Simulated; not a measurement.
# Relaxation around Co on the Si site in Si

Co on the Si site in Si, a crystal with space group Fd3̄m: charge state +1, in a supercell of 72 atoms whose total spin moment was set to 2 μB. The atoms were relaxed with PBEsol.

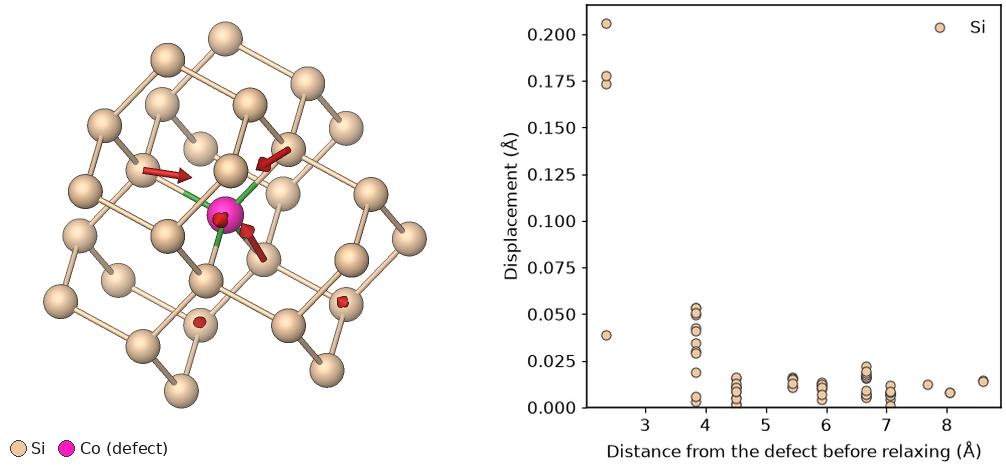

Left: the surroundings of the defect before relaxing, with arrows 7 times as long as the displacements. Right: how far each other atom moves.

The nearest neighbours of the Co atom are four Si. Their distance from it shrinks from 2.35 to 2.22 Å on average. Co itself leaves the site's centre by 0.10 Å. The largest displacement of another atom is 0.21 Å; beyond 5.8 Å, half the shortest distance between a defect and its periodic image, no atom moves by more than 0.03 Å.

Cost of the run (relaxation of atoms, PBEsol, spin-polarised, CoSi71, 72 atoms, charge +1, k-mesh 1×1×1, cutoff 420 eV): 1.8 min of wall time on 4 threads of Arm Neoverse V2, shared host.
